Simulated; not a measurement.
Input

```
crystal:
  lattice:
    - [0.0, 1.9477392008, 1.9477392008]
    - [1.9477392008, 0.0, 1.9477392008]
    - [1.9477392008, 1.9477392008, 0.0]
  atoms:
    - { symbol: Pt, position: [0.0, 0.0, 0.0] }
hamiltonian:
  xc: b3lyp
  pseudopotentials: { kind: paw }
kpoints:
  mp_grid: { grid: [6, 6, 6] }
scf:
  occupations: { method: fermi_dirac, width: 0.05 }
output:
  forces: true
  stress: true
  eigenvalues: true
  write_density: true
  write_potential: true
  elf: true
  volumetric_format: npy
```

Run with:

```sh
dft run input.yaml --threads 2 --pin off --max-ram 5632MiB --backend cpu --events-out ev --progress --plain --runs-dir out
```

Below, planes, directions and counts refer to the conventional cell (a = 3.90 Å, b = 3.90 Å, c = 3.90 Å, α = 90.00°, β = 90.00°, γ = 90.00°).

Space group Fm-3m; computed pressure about 19 GPa in this cell.

Level of theory: Kohn-Sham DFT of a periodic cell, B3LYP, built-in PAW.

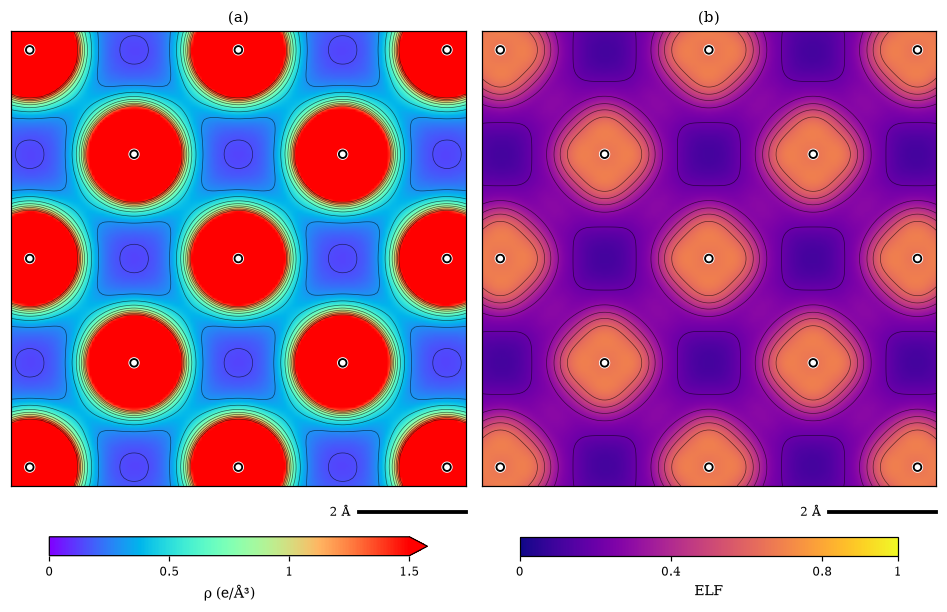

Pt. (a) valence charge density (pseudo); (b) electron localisation function on the (010) plane of the conventional cell. Circles mark the nuclei in the plane (Pt).

In a PAW calculation such maps are meaningful between the atoms, not at the nuclei.

Interpret the plot.

The plane passes through Pt nuclei.
Pt–Pt (2.75 Å): ρ at the midpoint is about 0.38 e/Å³; the ELF is about 0.30 at the midpoint; no shared electron pair shows on this line.
Between the atoms the lowest density in this plane is 0.13 e/Å³.
The features right at Pt lie inside the PAW spheres, where the map follows smoothed inner orbitals and isn't to be read closely.

Metal or insulator at this level of theory?

It is metallic or semimetallic at this level of theory: no gap opens.

Time and hardware: the B3LYP single point behind this needed 10 s of wall time on 2 threads of Arm Neoverse V1, with a peak memory of 0.53 GiB. The host was shared, and the program was a development build.
